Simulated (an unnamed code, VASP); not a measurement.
# Cross-check of FeO (Wuestite) between VASP and the unnamed code

One calculation is typed for both programs; each brings its own data sets and cutoff. How far apart do they land? The cell comes out of the VASP series on this material, whose earlier steps may have relaxed, scaled or displaced it; both programs get it as it stands.

Method: plane waves, with VASP 6.6.1 beside it; relaxation of cell and atoms at LDA, in the unnamed code.

### 1. The structure

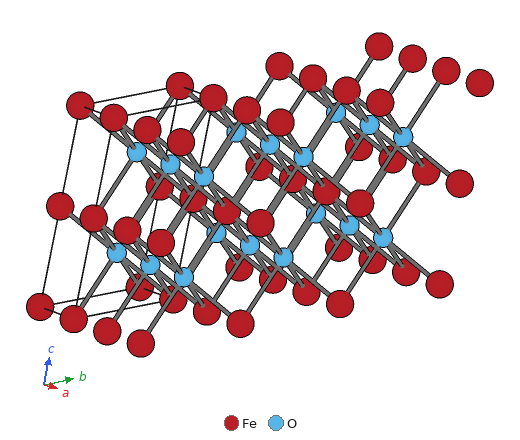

Start, viewed slightly off an axis; iron red, oxygen blue. 3×3×1 cells are drawn. Bonds to atoms that aren't drawn are left out. Some periodic images of atoms are drawn too.

Structure file:

```cif
data_structure
_symmetry_space_group_name_H-M 'R-3m:H'
_symmetry_Int_Tables_number 166
_cell_length_a 2.7386
_cell_length_b 2.7386
_cell_length_c 8.1232
_cell_angle_alpha 90.000
_cell_angle_beta 90.000
_cell_angle_gamma 120.000
_cell_volume 52.76
loop_
_atom_site_label
_atom_site_type_symbol
_atom_site_symmetry_multiplicity
_atom_site_Wyckoff_symbol
_atom_site_fract_x
_atom_site_fract_y
_atom_site_fract_z
_atom_site_occupancy
Fe1 Fe 3 a 0.00000 0.00000 0.00000 1
O1 O 3 b 0.33333 0.66667 0.16667 1
```

### 2. VASP: relaxation of cell and atoms, LDA

The relaxed volume is the usual yardstick between codes: its relative difference is about their pressure difference at one cell divided by the bulk modulus.

Lines of VASP's logs that name or quote its potential files are left out.

Contents of INCAR:

```
SYSTEM = FeO
PREC = Accurate
ENCUT = 520
EDIFF = 1E-06
NELM = 100
ISMEAR = 0
SIGMA = 0.03
LREAL = .FALSE.
ALGO = Normal
GGA = CA
NBANDS = 22
ISPIN = 2
MAGMOM = 3 -3 0 0
LMAXMIX = 4
LORBIT = 11
LWAVE = .FALSE.
LCHARG = .FALSE.
KPAR = 8
IBRION = 2
NSW = 50
ISIF = 3
EDIFFG = -0.006
```

Contents of POSCAR:

```
FeO
1.0
    0.0000000000      1.9365091581      1.9365091581
    1.9365091581      0.0000000000      1.9365091581
    4.4176098109      4.4176098109     -0.5445914947
Fe O
2 2
Direct
    0.0000000000      0.0000000000      0.0000000000
    0.0000000000      0.0000000000      0.5000000000
    0.5000000000      0.5000000000      0.2500000000
    0.5000000000      0.5000000000      0.7500000000
```

Contents of KPOINTS:

```
Automatic mesh
0
Gamma
8 8 8
0 0 0
```

Potentials, in the order of the species: Fe and O (LDA family, release 64).

Started as:

```console
$ mpirun -np 8 vasp_std
```

Numbers of over 12 decimals in the logs are rounded to 6 here.

What it wrote:

```text
[banner, memory and clock lines left out]
running    8 mpi-ranks, on    1 nodes
 distrk:  each k-point on    1 cores,    8 groups
 distr:  one band on    1 cores,    1 groups

 POSCAR found type information on POSCAR FeO
 POSCAR found :  2 types and       4 ions
|                                                                             |
|           W    W    AA    RRRRR   N    N  II  N    N   GGGG   !!!           |
|           W    W   A  A   R    R  NN   N  II  NN   N  G    G  !!!           |
|           W    W  A    A  R    R  N N  N  II  N N  N  G       !!!           |
|           W WW W  AAAAAA  RRRRR   N  N N  II  N  N N  G  GGG   !            |
|           WW  WW  A    A  R   R   N   NN  II  N   NN  G    G                |
|           W    W  A    A  R    R  N    N  II  N    N   GGGG   !!!           |
|                                                                             |
|     For optimal performance we recommend to set                             |
|       NCORE = 2 up to number-of-cores-per-socket                            |
|     NCORE specifies how many cores store one orbital (NPAR=cpu/NCORE).      |
|     This setting can greatly improve the performance of VASP for DFT.       |
|     The default, NCORE=1 might be grossly inefficient on modern             |
|     multi-core architectures or massively parallel machines. Do your        |
|     Unfortunately you need to use the default for GW and RPA                |
|     calculations (for HF NCORE is supported but not extensively tested      |
|     yet).                                                                   |
|                                                                             |

 LDA part: xc-table for (Slater(with rela. corr.)+CA(PZ))
 , standard interpolation
 POSCAR, INCAR and KPOINTS ok, starting setup
 FFT: planning ... GRIDC
 FFT: planning ... GRID_SOFT
 FFT: planning ... GRID
 WAVECAR not read
 entering main loop
       N       E                     dE             d eps       ncg     rms          rms(c)
DAV:   1     0.238738695714E+03    0.23874E+03   -0.13569E+04  5896   0.163E+03
DAV:   2    -0.100667234520E+02   -0.24881E+03   -0.23041E+03  5774   0.356E+02
DAV:   3    -0.370210071777E+02   -0.26954E+02   -0.25274E+02  7010   0.134E+02
DAV:   4    -0.378947685275E+02   -0.87376E+00   -0.86979E+00  6392   0.262E+01
DAV:   5    -0.379131940559E+02   -0.18426E-01   -0.18417E-01  6864   0.356E+00    0.249E+01
DAV:   6    -0.347306512326E+02    0.31825E+01   -0.30677E+01  7996   0.937E+01    0.254E+01
DAV:   7    -0.333062207776E+02    0.14244E+01   -0.92018E+00  7960   0.620E+01    0.134E+01
DAV:   8    -0.333285095070E+02   -0.22289E-01   -0.93924E-01  6954   0.802E+00    0.751E+00
DAV:   9    -0.332724221404E+02    0.56087E-01   -0.18468E-01  9932   0.111E+01    0.193E+00
DAV:  10    -0.332695124702E+02    0.29097E-02   -0.63970E-02  8490   0.658E+00    0.409E-01
DAV:  11    -0.332693729103E+02    0.13956E-03   -0.14597E-02  8882   0.139E+00    0.105E-01
DAV:  12    -0.332694487732E+02   -0.75863E-04   -0.68942E-04  8022   0.243E-01    0.976E-02
DAV:  13    -0.332694364894E+02    0.12284E-04   -0.67683E-05  8294   0.215E-01    0.423E-02
DAV:  14    -0.332694244038E+02    0.12086E-04   -0.54550E-05  8990   0.893E-02    0.910E-03
DAV:  15    -0.332694234535E+02    0.95034E-06   -0.28807E-06  5252   0.230E-02
   1 F= -.33269423E+02 E0= -.33268735E+02  d E =-.332694E+02  mag=     0.0000
 curvature:   0.00 expect dE= 0.000E+00 dE for cont linesearch  0.000E+00
 trial: gam= 0.00000 g(F)=  0.137E-58 g(S)=  0.204E-03 ort = 0.000E+00 (trialstep = 0.100E+01)
 search vector abs. value=  0.204E-03
 bond charge predicted
       N       E                     dE             d eps       ncg     rms          rms(c)
DAV:   1    -0.332701484243E+02   -0.72402E-03   -0.23472E-02  7182   0.181E+00    0.231E-01
DAV:   2    -0.332695716474E+02    0.57678E-03   -0.14361E-03  7610   0.405E-01    0.151E-01
DAV:   3    -0.332695435283E+02    0.28119E-04   -0.89239E-05  7252   0.139E-01    0.701E-02
DAV:   4    -0.332695233697E+02    0.20159E-04   -0.11899E-05  8878   0.428E-02    0.337E-02
DAV:   5    -0.332695178488E+02    0.55209E-05   -0.56663E-06  6686   0.281E-02    0.980E-03
DAV:   6    -0.332695178924E+02   -0.43646E-07   -0.30859E-07  3394   0.117E-02
   2 F= -.33269518E+02 E0= -.33268831E+02  d E =-.944390E-04  mag=     0.0000
 trial-energy change:   -0.000094  1 .order   -0.000071   -0.000204    0.000062
 step:   0.8384(harm=  0.7667)  dis= 0.00000  next Energy=   -33.269523 (dE=-0.994E-04)
 bond charge predicted
       N       E                     dE             d eps       ncg     rms          rms(c)
DAV:   1    -0.332695389509E+02   -0.21102E-04   -0.59877E-04  7072   0.286E-01    0.365E-02
DAV:   2    -0.332695243433E+02    0.14608E-04   -0.36438E-05  7608   0.648E-02    0.237E-02
DAV:   3    -0.332695236103E+02    0.73298E-06   -0.20708E-06  4904   0.220E-02
   3 F= -.33269524E+02 E0= -.33268837E+02  d E =-.100157E-03  mag=     0.0000
 curvature:  -0.35 expect dE=-0.557E-05 dE for cont linesearch -0.159E-06
 trial: gam= 0.12608 g(F)=  0.951E-59 g(S)=  0.160E-04 ort =-0.968E-05 (trialstep = 0.968E+00)
 search vector abs. value=  0.169E-04
 reached required accuracy - stopping structural energy minimisation
```

Hardware: 8 MPI ranks of Intel Xeon 6975P-C (Granite Rapids), shared host.

Parts of OUTCAR (step 2):

```text
ion  position               nearest neighbor table
   1  0.000  0.000  0.000-   4 2.08   3 2.08   4 2.08   3 2.08   4 2.08   3 2.08
   2  0.000  0.000  0.500-   3 2.08   3 2.08   4 2.08   3 2.08   4 2.08   4 2.08
   3  0.500  0.500  0.250-   1 2.08   1 2.08   2 2.08   1 2.08   2 2.08   2 2.08
   4  0.500  0.500  0.750-   2 2.08   1 2.08   2 2.08   1 2.08   2 2.08   1 2.08

  LATTYP: Found a trigonal (rhomboedric) cell.
 ALAT       =     5.6415421066
 COS(alpha) =     0.8821733738

 Subroutine GETGRP returns: Found 12 space group operations
 (whereof 12 operations were pure point group operations)

The static configuration has the point symmetry D_3d.

 Found     65 irreducible k-points:

   k-points           NKPTS =     65   k-points in BZ     NKDIM =     65   number of bands    NBANDS=     22

   dimension x,y,z NGX =    20 NGY =   20 NGZ =   48
   dimension x,y,z NGXF=    40 NGYF=   40 NGZF=   96

   ENCUT  =  520.0 eV  38.22 Ry    6.18 a.u.   5.09  5.09 11.66*2*pi/ulx,y,z

   NELECT =      28.0000    total number of electrons

 k-points in reciprocal lattice and weights: Automatic mesh
   0.00000000  0.00000000  0.00000000       0.002
   0.12500000  0.00000000 -0.00000000       0.012
   0.25000000  0.00000000 -0.00000000       0.012
   0.37500000  0.00000000  0.00000000       0.012
   0.50000000  0.00000000 -0.00000000       0.006
   0.12500000  0.12500000 -0.00000000       0.012
   0.25000000  0.12500000 -0.00000000       0.023
   0.37500000  0.12500000 -0.00000000       0.023
   0.50000000  0.12500000  0.00000000       0.023
[...]
0.00000000  0.00000000  0.50000000       0.002
   0.50000000  0.00000000  0.50000000       0.006

 average (electrostatic) potential at core
       1 -43.3472       2 -43.3472       3 -70.6745       4 -70.6745

 E-fermi :   6.8450

 spin component 1
 k-point     1 :       0.0000    0.0000    0.0000
  band No.  band energies     occupation
    ...
     10       4.1484      1.00000
     11       4.1484      1.00000
     12       5.1477      1.00000
     13       5.1477      1.00000
     14       6.2960      1.00000
     15       6.9876      0.00000
     16       6.9876      0.00000
     17       8.8711      0.00000
     18       8.8711      0.00000
     19       8.8792      0.00000
    ...

 k-point     2 :       0.1250    0.0000   -0.0000
  band No.  band energies     occupation
    ...
     10       4.2946      1.00000
     11       4.3713      1.00000
     12       5.5669      1.00000
     13       5.6722      1.00000
     14       6.3681      1.00000
     15       6.9223      0.00013
     16       7.1969      0.00000
     17       8.6111      0.00000
     18       8.7035      0.00000
     19       9.7935      0.00000
    ...

 k-point     3 :       0.2500    0.0000   -0.0000
  band No.  band energies     occupation
    ...
     10       4.5362      1.00000
     11       4.6970      1.00000
     12       6.0427      1.00000
     13       6.0612      1.00000
     14       6.1664      1.00000
     15       7.1172      0.00000
     16       7.5911      0.00000
     17       8.6301      0.00000
     18       8.6820      0.00000
     19      11.2279      0.00000
    ...

 k-point     4 :       0.3750    0.0000    0.0000
  band No.  band energies     occupation
    ...
     10       5.0179      1.00000
     11       5.0511      1.00000
     12       5.8077      1.00000
     13       5.8100      1.00000
     14       6.2086      1.00000
     15       7.7157      0.00000
     16       7.9351      0.00000
     17       9.0076      0.00000
     18       9.3108      0.00000
     19      11.7108      0.00000
    ...

 k-point     5 :       0.5000    0.0000   -0.0000
  band No.  band energies     occupation
    ...
     10       5.1397      1.00000
     11       5.2433      1.00000
     12       5.5726      1.00000
     13       5.7248      1.00000
     14       6.2479      1.00000
     15       8.1186      0.00000
     16       8.2016      0.00000
     17       9.2259      0.00000
     18       9.6477      0.00000
     19      11.3931      0.00000
    ...

 k-point     6 :       0.1250    0.1250   -0.0000
  band No.  band energies     occupation
    ...
     10       4.3471      1.00000
     11       4.5960      1.00000
     12       5.2470      1.00000
     13       5.5789      1.00000
     14       6.4412      1.00000
     15       6.9760      0.00000
     16       7.1203      0.00000
     17       8.2746      0.00000
     18       8.9103      0.00000
     19      10.1771      0.00000
    ...

  Total       -0.0173738     -0.0173738     -0.0173738      0.0084172     -0.0084172     -0.0084172
  in kB       -0.7901023     -0.7901023     -0.7901023      0.3827848     -0.3827848     -0.3827848
  external PRESSURE =      -0.7901023 kB  Pullay stress =       0.0000000 kB

  energy-cutoff  :      520.00
  volume of cell :       35.23
      direct lattice vectors                 reciprocal lattice vectors
     0.000000000  1.936787513  1.936787513    -0.243088699  0.273230202  0.243088699
     1.936787513  0.000000000  1.936787513     0.273230202 -0.243088699  0.243088699
     4.421858251  4.421858251 -0.548283225     0.106473598  0.106473598 -0.106473598

 POSITION                                       TOTAL-FORCE (eV/Angst)
 -----------------------------------------------------------------------------------
      0.00000      0.00000     -0.00000         0.000000      0.000000     -0.000000
      2.21093      2.21093     -0.27414         0.000000      0.000000      0.000000
      2.07386      2.07386      1.79972         0.000000      0.000000     -0.000000
      4.28479      4.28479      1.52558         0.000000      0.000000     -0.000000
 -----------------------------------------------------------------------------------
    total drift:                                0.000000      0.000000      0.000000

  FREE ENERGIE OF THE ION-ELECTRON SYSTEM (eV)
  ---------------------------------------------------
  free  energy   TOTEN  =       -33.2695236103 eV

  energy  without entropy=      -33.2681496674  energy(sigma->0) =      -33.26883664

 reached required accuracy - stopping structural energy minimisation

 total charge
# of ion       s       p       d       tot
------------------------------------------
    1        0.333   0.449   6.252   7.035
    2        0.333   0.449   6.252   7.035
    3        1.556   3.431   0.000   4.987
    4        1.556   3.431   0.000   4.987
--------------------------------------------------
tot          3.778   7.761  12.505  24.044

 magnetization (x)
# of ion       s       p       d       tot
------------------------------------------
    1       -0.005  -0.011   3.181   3.165
    2        0.005   0.011  -3.181  -3.165
    3        0.000   0.000   0.000   0.000
    4        0.000   0.000   0.000   0.000
--------------------------------------------------
tot          0.000   0.000   0.000   0.000

[... 1 further part left out ...]
```

(Continued in part 2 of 2.)

[Lines on the potential files, build, host, timing and source positions are cut from VASP's logs without a mark.]

[Logs are printed without paths, hosts, clocks, repeated set-up lines and the standing remarks that a program may print on its own settings, such as how far it seeks lower states.]

[Hosts, paths, dates, database ids (printed as entryN), source tags and the programs' standing remarks are cut or masked in the printed files.]
